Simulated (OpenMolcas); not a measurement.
## Multiconfigurational calculation for Ni³⁺

Ni³⁺, among 4 point charges of −1.5 e at 2.14 Å, tetrahedron (Td), whose field is part of the energies. Computed at this level: state-averaged SS-CASPT2, IPEA shift 0.25, imaginary shift 0.1 hartree, closed shells 3s 3p correlated, active space 7 electrons in the shell 3d, basis ANO-RCC-VDZP, DKH2 scalar Hamiltonian, spin-orbit coupling by RASSI with atomic mean-field integrals (OpenMolcas).

### Input
```
&GATEWAY
Coord
1

Ni 0.0 0.0 0.0
Basis=ANO-RCC-VDZP
Group=NoSym
NoMove
AngMom=0.0 0.0 0.0
AMFI
XField
4 Angstrom 0
1.235530 1.235530 1.235530 -1.500000
1.235530 -1.235530 -1.235530 -1.500000
-1.235530 1.235530 -1.235530 -1.500000
-1.235530 -1.235530 1.235530 -1.500000
&SEWARD
&RASSCF
FileOrb=start.orb
Symmetry=1
Spin=4
nActEl=7 0 0
Inactive=9
Ras2=5
CIRoot=10 10 1
SDav=10
CIMx=300
Iter=120 100
PrWF=0.3
OrbListing=Nothing
MaxOrb=0
>>> COPY $Project.JobIph JOB001
&RASSCF
FileOrb=start.orb
Symmetry=1
Spin=2
nActEl=7 0 0
Inactive=9
Ras2=5
CIRoot=40 40 1
SDav=40
CIMx=300
Iter=120 100
PrWF=0.3
OrbListing=Nothing
MaxOrb=0
>>> COPY $Project.JobIph JOB002
&RASSI
NrOfJobIphs=2 10 40
1 2 3 4 5 6 7 8 9 10
1 2 3 4 5 6 7 8 9 10 11 12 13 14 15 16 17 18 19 20 21 22 23 24 25 26 27
28 29 30 31 32 33 34 35 36 37 38 39 40
IphNames
JOB001
JOB002
EJob
SpinOrbit
DIPRint=1.0
SOCoupling=1000.0
Subsets=2
Property=9
'ANGMOM' 1 'ANGMOM' 2 'ANGMOM' 3 'MLTPL  1' 1 'MLTPL  1' 2 'MLTPL  1' 3
'AMFI' 1 'AMFI' 2 'AMFI' 3
SOProperty=3
'ANGMOM' 1 'ANGMOM' 2 'ANGMOM' 3
>>> COPY JOB001 $Project.JobIph
&CASPT2
Multistate=10 1 2 3 4 5 6 7 8 9 10
NoMult
Frozen=5
IPEA=0.25
Imaginary=0.1
MaxIter=60
WThr=0.0 0.3 0.05
PrWF=0.5
NoMix
>>> COPY JOB002 $Project.JobIph
&CASPT2
Multistate=40 1 2 3 4 5 6 7 8 9 10 11 12 13 14 15 16 17 18 19 20 21 22
23 24 25 26 27 28 29 30 31 32 33 34 35 36 37 38 39 40
NoMult
Frozen=5
IPEA=0.25
Imaginary=0.1
MaxIter=60
WThr=0.0 0.3 0.05
PrWF=0.5
NoMix
```

The file start.orb holds starting orbitals from an earlier step. A driver script formed the levels outside the program, from RASSI's spin-orbit matrix and the CASPT2 energies (for multi-state variants, the effective Hamiltonian), averaged over the components of each term or state. The log and the time are those of the CASPT2 step.

Hardware: 1 CPU thread, shared host.

### The program's output (extracts)
```
--- CASPT2 ---
Orbital specifications:
      -----------------------

      Symmetry species                           1
                                                 a
      Frozen orbitals                            5
      Inactive orbitals                          4
      Active orbitals                            5
      Secondary orbitals                        20
      Deleted orbitals                           0
      Number of basis functions                 34
Type of calculation                        SS-CASPT2
      Fock operator                              state-specific
      IPEA shift                                 0.25
      Real shift                                 0.00
      Imaginary shift                            0.10
      The input orbitals will be transformed to quasi-canonical
Reference energy:       -1521.4067095505
      E2 (Non-variational):      -0.3653972469
      Shift correction:          -0.0000791621
      E2 (Variational):          -0.3654764090
      Total energy:           -1521.7721859595
      Residual norm:              0.0000005204
      Reference weight:           0.95318
      Contributions to the CASPT2 correlation energy
      Active & Virtual Only:         -0.1449864001
      One Inactive Excited:          -0.1638859269
      Two Inactive Excited:          -0.0565249199
Reference energy:       -1521.4033354604
      E2 (Non-variational):      -0.3651836933
      Shift correction:          -0.0000791738
      E2 (Variational):          -0.3652628672
      Total energy:           -1521.7685983275
      Residual norm:              0.0000005123
      Reference weight:           0.95319
      Contributions to the CASPT2 correlation energy
      Active & Virtual Only:         -0.1448517551
      One Inactive Excited:          -0.1637666091
      Two Inactive Excited:          -0.0565653291
::    CASPT2 Root  1     Total energy:  -1521.77218596
::    CASPT2 Root  2     Total energy:  -1521.76859833
::    CASPT2 Root  3     Total energy:  -1521.76858667
::    CASPT2 Root  4     Total energy:  -1521.76888520
::    CASPT2 Root  5     Total energy:  -1521.76644205
::    CASPT2 Root  6     Total energy:  -1521.76638000
::    CASPT2 Root  7     Total energy:  -1521.76800184
::    CASPT2 Root  8     Total energy:  -1521.68623441
::    CASPT2 Root  9     Total energy:  -1521.68628320
::    CASPT2 Root 10     Total energy:  -1521.68622731
--- CASPT2 ---
Orbital specifications:
      -----------------------

      Symmetry species                           1
                                                 a
      Frozen orbitals                            5
      Inactive orbitals                          4
      Active orbitals                            5
      Secondary orbitals                        20
      Deleted orbitals                           0
      Number of basis functions                 34
Type of calculation                        SS-CASPT2
      Fock operator                              state-specific
      IPEA shift                                 0.25
      Real shift                                 0.00
      Imaginary shift                            0.10
      The input orbitals will be transformed to quasi-canonical
Reference energy:       -1521.3060688232
      E2 (Non-variational):      -0.3767381561
      Shift correction:          -0.0000837185
      E2 (Variational):          -0.3768218746
      Total energy:           -1521.6828906977
      Residual norm:              0.0000001581
      Reference weight:           0.95087
      Contributions to the CASPT2 correlation energy
      Active & Virtual Only:         -0.1492254925
      One Inactive Excited:          -0.1691156092
      Two Inactive Excited:          -0.0583970544
Reference energy:       -1521.3060676755
      E2 (Non-variational):      -0.3763720160
      Shift correction:          -0.0000837869
      E2 (Variational):          -0.3764558029
      Total energy:           -1521.6825234784
      Residual norm:              0.0000001745
      Reference weight:           0.95093
      Contributions to the CASPT2 correlation energy
      Active & Virtual Only:         -0.1492621487
      One Inactive Excited:          -0.1687380271
      Two Inactive Excited:          -0.0583718401
::    CASPT2 Root  1     Total energy:  -1521.68289070
::    CASPT2 Root  2     Total energy:  -1521.68252348
::    CASPT2 Root  3     Total energy:  -1521.68234792
::    CASPT2 Root  4     Total energy:  -1521.68230821
::    CASPT2 Root  5     Total energy:  -1521.68239552
::    CASPT2 Root  6     Total energy:  -1521.68237013
::    CASPT2 Root  7     Total energy:  -1521.68144351
::    CASPT2 Root  8     Total energy:  -1521.68145114
::    CASPT2 Root  9     Total energy:  -1521.68144385
::    CASPT2 Root 10     Total energy:  -1521.65558098
::    CASPT2 Root 11     Total energy:  -1521.65535959
::    CASPT2 Root 12     Total energy:  -1521.65560285
::    CASPT2 Root 13     Total energy:  -1521.64920648
::    CASPT2 Root 14     Total energy:  -1521.64923020
::    CASPT2 Root 15     Total energy:  -1521.64922878
::    CASPT2 Root 16     Total energy:  -1521.64732262
::    CASPT2 Root 17     Total energy:  -1521.64706989
::    CASPT2 Root 18     Total energy:  -1521.65146476
::    CASPT2 Root 19     Total energy:  -1521.65121517
::    CASPT2 Root 20     Total energy:  -1521.65164095
::    CASPT2 Root 21     Total energy:  -1521.65139755
::    CASPT2 Root 22     Total energy:  -1521.65081731
::    CASPT2 Root 23     Total energy:  -1521.65113159
::    CASPT2 Root 24     Total energy:  -1521.64819933
::    CASPT2 Root 25     Total energy:  -1521.64817983
::    CASPT2 Root 26     Total energy:  -1521.64823057
::    CASPT2 Root 27     Total energy:  -1521.64715664
::    CASPT2 Root 28     Total energy:  -1521.64695466
::    CASPT2 Root 29     Total energy:  -1521.56911124
::    CASPT2 Root 30     Total energy:  -1521.56806847
```

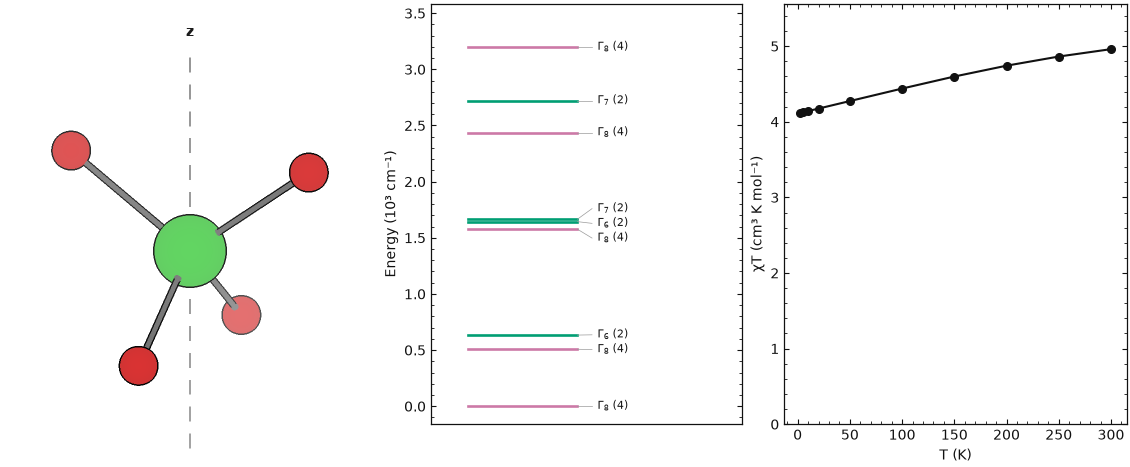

Figure 1. Ni³⁺ (3d⁷) among 4 point charges of −1.5 e at 2.14 Å, arranged as: tetrahedron (Td), with its levels and susceptibility. Labels give the representation in O, Td, D4 or D3 as the site allows (double group for half-integer spin) where it could be assigned and, in brackets, the degeneracy; spin-free states, where drawn, share the zero of the spin-orbit levels. Powder susceptibility by Van Vleck's formula. The ground level is Γ₈, 4-fold degenerate, 100 % from states of spin multiplicity 4. The next level lies at 507 cm⁻¹ (Γ₈). χT is 4.12 cm³ K mol⁻¹ at 2 K and 4.96 at 300 K, an effective moment of 6.30 μB.

### Key numbers

| quantity | value |
| --- | --- |
| outcome | converged; degenerate states are split by up to 356 cm⁻¹ |
| energy of the lowest spin-free term | −1521.77219 hartree |
| energy of the lowest spin-orbit level | −1521.77591 hartree |
| CASPT2 correlation energy | −0.3655 hartree |
| largest spread among components of a term | 356.0 cm⁻¹ |
| lowest reference weight | 0.946 |
| wall time | 3.9 s |

### Remarks

The components of ⁴T1, which symmetry makes degenerate, are split by 356 cm⁻¹ in CASPT2, and those of 7 more by over 50 cm⁻¹. This is an artefact; the levels of such states rest on averages and are uncertain by about as much. Limits: point charges lack covalency, field too small at true ligand charges.
